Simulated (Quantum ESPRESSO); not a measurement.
**HfO$_{2}$: band-structure run (part 1 of 2)**

- system: HfO$_{2}$ (Fm-3m, 3 atoms in the cell)
- method: Kohn-Sham DFT of a periodic cell, rev-vdW-DF2, PseudoDojo 0.4.1 SR PBE standard, no spin polarisation (Quantum ESPRESSO 7.5)

The structure derives from an entry of the Crystallography Open Database.

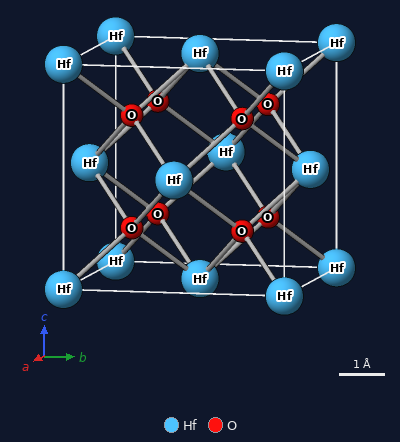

Figure 1. The structure (ball-and-stick view of the cell 4 times as large as that of the calculation, set on its symmetry axes, seen slightly off an axis). An atom can appear more than once, as a periodic image.

**Input file**
```
&CONTROL
  calculation = 'scf'
  prefix = 'pwscf'
  outdir = './tmp'
  pseudo_dir = './pseudo'
  tprnfor = .true.
  tstress = .true.
  disk_io = 'low'
/
&SYSTEM
  ibrav = 0
  nat = 3
  ntyp = 2
  ecutwfc = 84
  nbnd = 19
  input_dft = 'vdw-df2-b86r'
  occupations = 'smearing'
  smearing = 'fd'
  degauss = 0.00367493
/
&ELECTRONS
  conv_thr = 6d-10
  electron_maxstep = 120
  mixing_beta = 0.5
/
ATOMIC_SPECIES
Hf   178.4900 Hf.upf
O     15.9990 O.upf
CELL_PARAMETERS bohr
   0.0000000000    4.8329745637    4.8329745637
   4.8329745637    0.0000000000    4.8329745637
   4.8329745637    4.8329745637    0.0000000000
ATOMIC_POSITIONS bohr
Hf     0.0000000000    0.0000000000    0.0000000000
O      7.2494618456    7.2494618456    7.2494618456
O      2.4164872819    2.4164872819    2.4164872819
K_POINTS automatic
9 9 9 0 0 0
```

**File pp_density.in**
```
&INPUTPP
  prefix = 'pwscf'
  outdir = './tmp'
  filplot = 'density.dat'
  plot_num = 0
/
&PLOT
  nfile = 1
  filepp(1) = 'density.dat'
  iflag = 3
  output_format = 6
  fileout = 'density.cube'
/
```

**File pp_potential.in**
```
&INPUTPP
  prefix = 'pwscf'
  outdir = './tmp'
  filplot = 'potential.dat'
  plot_num = 11
/
&PLOT
  nfile = 1
  filepp(1) = 'potential.dat'
  iflag = 3
  output_format = 6
  fileout = 'potential.cube'
/
```

**File pp_elf.in**
```
&INPUTPP
  prefix = 'pwscf'
  outdir = './tmp'
  filplot = 'elf.dat'
  plot_num = 8
/
&PLOT
  nfile = 1
  filepp(1) = 'elf.dat'
  iflag = 3
  output_format = 6
  fileout = 'elf.cube'
/
```

**File bands.in**
```
&CONTROL
  calculation = 'bands'
  prefix = 'pwscf'
  outdir = './tmp'
  pseudo_dir = './pseudo'
  disk_io = 'low'
  verbosity = 'high'
/
&SYSTEM
  ibrav = 0
  nat = 3
  ntyp = 2
  ecutwfc = 84
  nbnd = 19
  input_dft = 'vdw-df2-b86r'
  occupations = 'smearing'
  smearing = 'fd'
  degauss = 0.00367493
/
&ELECTRONS
  conv_thr = 1d-08
  electron_maxstep = 120
  mixing_beta = 0.5
  diago_full_acc = .true.
/
ATOMIC_SPECIES
Hf   178.4900 Hf.upf
O     15.9990 O.upf
CELL_PARAMETERS bohr
   0.0000000000    4.8329745637    4.8329745637
   4.8329745637    0.0000000000    4.8329745637
   4.8329745637    4.8329745637    0.0000000000
ATOMIC_POSITIONS bohr
Hf     0.0000000000    0.0000000000    0.0000000000
O      7.2494618456    7.2494618456    7.2494618456
O      2.4164872819    2.4164872819    2.4164872819
K_POINTS crystal
60
 0.0000000000  0.0000000000  0.0000000000 1
 0.0625000000  0.0000000000  0.0625000000 1
 0.1250000000  0.0000000000  0.1250000000 1
 0.1875000000  0.0000000000  0.1875000000 1
 0.2500000000  0.0000000000  0.2500000000 1
 0.3125000000  0.0000000000  0.3125000000 1
 0.3750000000  0.0000000000  0.3750000000 1
 0.4375000000  0.0000000000  0.4375000000 1
 0.5000000000  0.0000000000  0.5000000000 1
 0.5000000000  0.0625000000  0.5625000000 1
 0.5000000000  0.1250000000  0.6250000000 1
 0.5000000000  0.1875000000  0.6875000000 1
 0.5000000000  0.2500000000  0.7500000000 1
 0.4375000000  0.3125000000  0.7500000000 1
 0.3750000000  0.3750000000  0.7500000000 1
 0.3375000000  0.3375000000  0.6750000000 1
 0.3000000000  0.3000000000  0.6000000000 1
 0.2625000000  0.2625000000  0.5250000000 1
 0.2250000000  0.2250000000  0.4500000000 1
 0.1875000000  0.1875000000  0.3750000000 1
 0.1500000000  0.1500000000  0.3000000000 1
 0.1125000000  0.1125000000  0.2250000000 1
 0.0750000000  0.0750000000  0.1500000000 1
 0.0375000000  0.0375000000  0.0750000000 1
 0.0000000000  0.0000000000  0.0000000000 1
 0.0625000000  0.0625000000  0.0625000000 1
 0.1250000000  0.1250000000  0.1250000000 1
 0.1875000000  0.1875000000  0.1875000000 1
 0.2500000000  0.2500000000  0.2500000000 1
 0.3125000000  0.3125000000  0.3125000000 1
 0.3750000000  0.3750000000  0.3750000000 1
 0.4375000000  0.4375000000  0.4375000000 1
 0.5000000000  0.5000000000  0.5000000000 1
 0.5250000000  0.4500000000  0.5250000000 1
 0.5500000000  0.4000000000  0.5500000000 1
 0.5750000000  0.3500000000  0.5750000000 1
 0.6000000000  0.3000000000  0.6000000000 1
 0.6250000000  0.2500000000  0.6250000000 1
 0.5833333333  0.2500000000  0.6666666667 1
 0.5416666667  0.2500000000  0.7083333333 1
 0.5000000000  0.2500000000  0.7500000000 1
 0.5000000000  0.2857142857  0.7142857143 1
 0.5000000000  0.3214285714  0.6785714286 1
 0.5000000000  0.3571428571  0.6428571429 1
 0.5000000000  0.3928571429  0.6071428571 1
 0.5000000000  0.4285714286  0.5714285714 1
 0.5000000000  0.4642857143  0.5357142857 1
 0.5000000000  0.5000000000  0.5000000000 1
 0.4821428571  0.4821428571  0.5357142857 1
 0.4642857143  0.4642857143  0.5714285714 1
 0.4464285714  0.4464285714  0.6071428571 1
 0.4285714286  0.4285714286  0.6428571429 1
 0.4107142857  0.4107142857  0.6785714286 1
 0.3928571429  0.3928571429  0.7142857143 1
 0.3750000000  0.3750000000  0.7500000000 1
 0.6250000000  0.2500000000  0.6250000000 1
 0.5937500000  0.1875000000  0.5937500000 1
 0.5625000000  0.1250000000  0.5625000000 1
 0.5312500000  0.0625000000  0.5312500000 1
 0.5000000000  0.0000000000  0.5000000000 1
```

Hardware: 1 thread of AMD EPYC (Zen 3), 24 GiB of memory available, shared host.

Run as:
```bash
OMP_NUM_THREADS=1 pw.x -in pw.in > pw.out
OMP_NUM_THREADS=1 pp.x -in pp_density.in > pp_density.out
OMP_NUM_THREADS=1 pp.x -in pp_potential.in > pp_potential.out
OMP_NUM_THREADS=1 pp.x -in pp_elf.in > pp_elf.out
OMP_NUM_THREADS=1 pw.x -in bands.in > bands.out
```

**The program's output**
```
This program is part of the open-source Quantum ESPRESSO suite
     for quantum simulation of materials; please cite
         "P. Giannozzi et al., J. Phys.:Condens. Matter 21 395502 (2009);
         "P. Giannozzi et al., J. Phys.:Condens. Matter 29 465901 (2017);
         "P. Giannozzi et al., J. Chem. Phys. 152 154105 (2020);
          URL
     in publications or presentations arising from this work. More details at

     IMPORTANT: XC functional enforced from input :
     Exchange-correlation= VDW-DF2-B86R
                           (   1   4  26   0   2   0   0)
     Any further DFT definition will be discarded
     Please, verify this is what you really want

     Message from routine setup:
     using ibrav=0 with symmetry is DISCOURAGED, use correct ibrav instead

     G-vector sticks info
     --------------------
     sticks:   dense  smooth     PW     G-vecs:    dense   smooth      PW
     Sum        1069    1069    313                23505    23505    3839

     Using Slab Decomposition

     bravais-lattice index     =            0
     lattice parameter (alat)  =       6.8349  a.u.
     unit-cell volume          =     225.7738 (a.u.)^3
     number of atoms/cell      =            3
     number of atomic types    =            2
     number of electrons       =        24.00
     number of Kohn-Sham states=           19
     kinetic-energy cutoff     =      84.0000  Ry
     charge density cutoff     =     336.0000  Ry
     scf convergence threshold =      6.0E-10
     mixing beta               =       0.5000
     number of iterations used =            8  plain     mixing
     Exchange-correlation= VDW-DF2-B86R
                           (   1   4  26   0   2   0   0)

     celldm(1)=   6.834858  celldm(2)=   0.000000  celldm(3)=   0.000000
     celldm(4)=   0.000000  celldm(5)=   0.000000  celldm(6)=   0.000000

     crystal axes: (cart. coord. in units of alat)
               a(1) = (   0.000000   0.707107   0.707107 )
               a(2) = (   0.707107   0.000000   0.707107 )
               a(3) = (   0.707107   0.707107   0.000000 )

     reciprocal axes: (cart. coord. in units 2 pi/alat)
               b(1) = ( -0.707107  0.707107  0.707107 )
               b(2) = (  0.707107 -0.707107  0.707107 )
               b(3) = (  0.707107  0.707107 -0.707107 )

     PseudoPot. # 1 for Hf read from file:
     Hf.upf
     Pseudo is Norm-conserving + core correction, Zval = 12.0
     Generated using ONCVPSP code by D. R. Hamann
     Using radial grid of 1656 points,  8 beta functions with:
                l(1) =   0
                l(2) =   0
                l(3) =   1
                l(4) =   1
                l(5) =   2
                l(6) =   2
                l(7) =   3
                l(8) =   3

     PseudoPot. # 2 for O  read from file:
     O.upf
     Pseudo is Norm-conserving + core correction, Zval =  6.0
     Generated using ONCVPSP code by D. R. Hamann
     Using radial grid of  936 points,  5 beta functions with:
                l(1) =   0
                l(2) =   0
                l(3) =   1
                l(4) =   1
                l(5) =   2

     atomic species   valence    mass     pseudopotential
     Hf               12.00   178.49000     Hf( 1.00)
     O                 6.00    15.99900     O ( 1.00)

     48 Sym. Ops., with inversion, found

   Cartesian axes

     site n.     atom                  positions (alat units)
         1        Hf     tau(   1) = (   0.0000000   0.0000000   0.0000000  )
         2        O      tau(   2) = (   1.0606602   1.0606602   1.0606602  )
         3        O      tau(   3) = (   0.3535534   0.3535534   0.3535534  )

     number of k points=    35  Fermi-Dirac smearing, width (Ry)=  0.0037
                       cart. coord. in units 2pi/alat
        k(    1) = (   0.0000000   0.0000000   0.0000000), wk =   0.0027435
        k(    2) = (   0.0785674   0.0785674  -0.0785674), wk =   0.0219479
        k(    3) = (   0.1571348   0.1571348  -0.1571348), wk =   0.0219479
        k(    4) = (   0.2357023   0.2357023  -0.2357023), wk =   0.0219479
        k(    5) = (   0.3142697   0.3142697  -0.3142697), wk =   0.0219479
        k(    6) = (   0.1571348   0.0000000  -0.0000000), wk =   0.0164609
        k(    7) = (   0.2357023   0.0785674  -0.0785674), wk =   0.0658436
        k(    8) = (   0.3142697   0.1571348  -0.1571348), wk =   0.0658436
        k(    9) = (   0.3928371   0.2357023  -0.2357023), wk =   0.0658436
        k(   10) = (  -0.2357023  -0.3928371   0.3928371), wk =   0.0658436
        k(   11) = (  -0.1571348  -0.3142697   0.3142697), wk =   0.0658436
        k(   12) = (  -0.0785674  -0.2357023   0.2357023), wk =   0.0658436
        k(   13) = (  -0.0000000  -0.1571348   0.1571348), wk =   0.0329218
        k(   14) = (   0.3142697   0.0000000  -0.0000000), wk =   0.0164609
        k(   15) = (   0.3928371   0.0785674  -0.0785674), wk =   0.0658436
        k(   16) = (   0.4714045   0.1571348  -0.1571348), wk =   0.0658436
        k(   17) = (  -0.1571348  -0.4714045   0.4714045), wk =   0.0658436
        k(   18) = (  -0.0785674  -0.3928371   0.3928371), wk =   0.0658436
        k(   19) = (  -0.0000000  -0.3142697   0.3142697), wk =   0.0329218
        k(   20) = (   0.4714045   0.0000000  -0.0000000), wk =   0.0164609
        k(   21) = (   0.5499719   0.0785674  -0.0785674), wk =   0.0658436
        k(   22) = (  -0.0785674  -0.5499719   0.5499719), wk =   0.0658436
        k(   23) = (  -0.0000000  -0.4714045   0.4714045), wk =   0.0329218
        k(   24) = (   0.6285394   0.0000000  -0.0000000), wk =   0.0164609
        k(   25) = (  -0.0000000  -0.6285394   0.6285394), wk =   0.0329218
        k(   26) = (   0.3142697   0.1571348  -0.0000000), wk =   0.0658436
        k(   27) = (   0.3928371   0.2357023  -0.0785674), wk =   0.1316872
        k(   28) = (  -0.2357023  -0.3928371   0.5499719), wk =   0.1316872
        k(   29) = (   0.4714045   0.1571348  -0.0000000), wk =   0.0658436
        k(   30) = (  -0.1571348  -0.4714045   0.6285394), wk =   0.1316872
        k(   31) = (  -0.0785674  -0.3928371   0.5499719), wk =   0.1316872
        k(   32) = (   0.0000000  -0.3142697   0.4714045), wk =   0.0658436
        k(   33) = (  -0.0785674  -0.5499719   0.7071068), wk =   0.0658436
        k(   34) = (  -0.0000000  -0.4714045   0.6285394), wk =   0.0658436
        k(   35) = (  -0.0785674  -0.3928371   0.7071068), wk =   0.0658436

     Dense  grid:    23505 G-vectors     FFT dimensions: (  40,  40,  40)

     Initial potential from superposition of free atoms

     starting charge      23.9981, renormalised to      24.0000

     %%%%%%%%%%%%%%%%%%%%%%%%%%%%%%%%%%%%%%%%%%%%%%%%%%%%%%%%%%%%%%%%%%%%%%%%
     %                                                                      %
     % You are using vdW-DF, which was implemented by the Thonhauser group. %
     % Please cite the following two papers that made this development      %
     % possible and the two reviews that describe the various versions:     %
     %                                                                      %
     %   T. Thonhauser et al., PRL 115, 136402 (2015).                      %
     %   T. Thonhauser et al., PRB 76, 125112 (2007).                       %
     %   K. Berland et al., Rep. Prog. Phys. 78, 066501 (2015).             %
     %   D.C. Langreth et al., J. Phys.: Condens. Matter 21, 084203 (2009). %
     %                                                                      %
     % If you are calculating stress with vdW-DF, please also cite:         %
     %                                                                      %
     %   R. Sabatini et al., J. Phys.: Condens. Matter 24, 424209 (2012).   %
     %                                                                      %
     %%%%%%%%%%%%%%%%%%%%%%%%%%%%%%%%%%%%%%%%%%%%%%%%%%%%%%%%%%%%%%%%%%%%%%%%

     %%%%%%%%%%%%%%%%%%%%%%%%%%%%%%%%%%%%%%%%%%%%%%%%%%%%%%%%%%%%%%%%%%%%%%%%
     %                                                                      %
     %  vdW-DF NEWS:                                                        %
     %                                                                      %
     %  * vdW-DF3 is now available. DOI: 10.1021/acs.jctc.0c00471           %
     %    use with input_dft = 'vdW-DF3-opt1' or 'vdW-DF3-opt2'             %
     %                                                                      %
     %  * Unscreened and range-separated hybrid vdW-DF-cx functionals       %
     %    DOI: 10.1063/1.4986522 and 10.1088/1361-648X/ac2ad2               %
     %    use with input_dft = 'vdW-DF-cx0'    and 'vdW-DF-ahcx'            %
     %  * Unscreened and range-separated hybrid vdW-DF2-b86r functionals    %
     %    DOI: 10.1063/1.4986522 and DOI: 10.1103/PhysRevX.12.041003        %
     %    use with input_dft = 'vdW-DF2-br0' and 'vdW-DF2-ahbr'             %
     %                                                                      %
     %%%%%%%%%%%%%%%%%%%%%%%%%%%%%%%%%%%%%%%%%%%%%%%%%%%%%%%%%%%%%%%%%%%%%%%%

     Starting wfcs are   18 randomized atomic wfcs +    1 random wfcs

     Self-consistent Calculation

     iteration #  1     ecut=    84.00 Ry     beta= 0.50
     Davidson diagonalization with overlap
     ethr =  1.00E-02,  avg # of iterations =  4.8

     total energy              =    -179.17850360 Ry
     estimated scf accuracy    <       1.04637693 Ry

     iteration #  2     ecut=    84.00 Ry     beta= 0.50
     Davidson diagonalization with overlap
     ethr =  4.36E-03,  avg # of iterations =  2.0

     total energy              =    -179.47198519 Ry
     estimated scf accuracy    <       0.34586663 Ry

     iteration #  3     ecut=    84.00 Ry     beta= 0.50
     Davidson diagonalization with overlap
     ethr =  1.44E-03,  avg # of iterations =  2.0

     total energy              =    -179.53880499 Ry
     estimated scf accuracy    <       0.01076437 Ry

     iteration #  4     ecut=    84.00 Ry     beta= 0.50
     Davidson diagonalization with overlap
     ethr =  4.49E-05,  avg # of iterations =  2.2

     total energy              =    -179.54084742 Ry
     estimated scf accuracy    <       0.00206593 Ry

     iteration #  5     ecut=    84.00 Ry     beta= 0.50
     Davidson diagonalization with overlap
     ethr =  8.61E-06,  avg # of iterations =  1.9

     total energy              =    -179.54091570 Ry
     estimated scf accuracy    <       0.00020049 Ry

     iteration #  6     ecut=    84.00 Ry     beta= 0.50
     Davidson diagonalization with overlap
     ethr =  8.35E-07,  avg # of iterations =  2.1

     total energy              =    -179.54095365 Ry
     estimated scf accuracy    <       0.00000250 Ry

     iteration #  7     ecut=    84.00 Ry     beta= 0.50
     Davidson diagonalization with overlap
     ethr =  1.04E-08,  avg # of iterations =  3.0

     total energy              =    -179.54094554 Ry
     estimated scf accuracy    <       0.00001968 Ry

     iteration #  8     ecut=    84.00 Ry     beta= 0.50
     Davidson diagonalization with overlap
     ethr =  1.04E-08,  avg # of iterations =  2.0

     total energy              =    -179.54094814 Ry
     estimated scf accuracy    <       0.00000027 Ry

     iteration #  9     ecut=    84.00 Ry     beta= 0.50
     Davidson diagonalization with overlap
     ethr =  1.13E-09,  avg # of iterations =  1.0

     total energy              =    -179.54094814 Ry
     estimated scf accuracy    <       0.00000005 Ry

     iteration # 10     ecut=    84.00 Ry     beta= 0.50
     Davidson diagonalization with overlap
     ethr =  2.12E-10,  avg # of iterations =  2.0

     total energy              =    -179.54094815 Ry
     estimated scf accuracy    <          2.5E-09 Ry

     iteration # 11     ecut=    84.00 Ry     beta= 0.50
     Davidson diagonalization with overlap
     ethr =  1.03E-11,  avg # of iterations =  2.0

     End of self-consistent calculation

          k = 0.0000 0.0000 0.0000 (  2891 PWs)   bands (ev):

   -49.3683 -17.8707 -17.8707 -17.8707  -6.6932  -3.7605   6.6241   6.6241
     6.6241  11.2075  11.2075  11.2075  15.6095  15.6095  17.3767  21.8997
    21.8997  21.8997  25.7111

          k = 0.0786 0.0786-0.0786 (  2903 PWs)   bands (ev):

   -49.3669 -17.9188 -17.8760 -17.8760  -6.5369  -3.8930   6.7404   6.7404
     6.9430  10.8367  10.9852  10.9852  15.8311  15.8311  17.8762  21.3561
    21.6970  21.6970  25.2630

          k = 0.1571 0.1571-0.1571 (  2917 PWs)   bands (ev):

   -49.3634 -18.0372 -17.8893 -17.8893  -6.1434  -4.1880   7.0410   7.0410
     7.7279  10.0549  10.5371  10.5371  16.2161  16.2161  18.6224  20.6921
    21.2905  21.2905  24.3761

          k = 0.2357 0.2357-0.2357 (  2929 PWs)   bands (ev):

   -49.3593 -18.1661 -17.9044 -17.9044  -5.7273  -4.4307   7.3848   7.3848
     8.5705   9.3062  10.1788  10.1788  16.3720  16.3720  18.4792  20.9986
    20.9986  21.0986  23.6371

          k = 0.3143 0.3143-0.3143 (  2923 PWs)   bands (ev):

   -49.3567 -18.2473 -17.9142 -17.9142  -5.5248  -4.4855   7.5979   7.5979
     8.8520   9.0744  10.0310  10.0310  16.3095  16.3095  18.5089  20.8194
    20.9089  20.9089  23.8401

          k = 0.1571 0.0000-0.0000 (  2918 PWs)   bands (ev):

   -49.3664 -17.9227 -17.8838 -17.8838  -6.4826  -3.9373   6.7526   6.7526
     7.1171  10.1717  11.2248  11.2248  15.7595  15.9490  18.0495  21.4045
    21.4045  21.6421  25.1448

          k = 0.2357 0.0786-0.0786 (  2919 PWs)   bands (ev):

   -49.3636 -18.0104 -17.8990 -17.8968  -6.1602  -4.1792   6.9719   6.9931
     7.8092   9.3202  10.9570  11.0423  16.0388  16.2410  18.7375  20.7434
    20.9775  21.3690  24.7402

          k = 0.3143 0.1571-0.1571 (  2925 PWs)   bands (ev):

   -49.3597 -18.1282 -17.9175 -17.9146  -5.7332  -4.4428   7.2950   7.3045
     8.6784   8.7104  10.4537  10.6652  16.2905  16.4353  18.7134  20.6385
    20.7139  21.3754  24.1225

          k = 0.3928 0.2357-0.2357 (  2944 PWs)   bands (ev):

   -49.3567 -18.2179 -17.9392 -17.9231  -5.4565  -4.5449   7.4221   7.5987
     8.3856   9.4127  10.1868  10.2557  16.3619  16.3808  18.5353  20.3984
    20.6917  21.6215  23.9329

          k =-0.2357-0.3928 0.3928 (  2938 PWs)   bands (ev):

   -49.3558 -18.2416 -17.9513 -17.9208  -5.4067  -4.5379   7.3627   7.7903
     8.3692   9.5853   9.8467  10.3545  16.2430  16.4637  18.5560  20.2517
    20.7716  21.5134  24.0692

          k =-0.1571-0.3143 0.3143 (  2935 PWs)   bands (ev):

   -49.3575 -18.1905 -17.9476 -17.9086  -5.5255  -4.5291   7.2283   7.7373
     8.6906   9.1752   9.6371  10.7069  16.1709  16.6125  18.5570  20.2573
    20.9299  21.6676  23.8659

          k =-0.0786-0.2357 0.2357 (  2924 PWs)   bands (ev):

   -49.3611 -18.0869 -17.9283 -17.8923  -5.8815  -4.3579   7.0309   7.3756
     8.3525   9.3205   9.8792  11.0570  16.1187  16.5560  18.7432  20.3690
    21.2169  21.2492  24.3188

          k =-0.0000-0.1571 0.1571 (  2918 PWs)   bands (ev):
```

The rev-vdW-DF2 band structure behind this (3 atoms in its input) needed 8.3 min on one thread of AMD EPYC 7B13 (Zen 3). The machine was shared with other jobs.
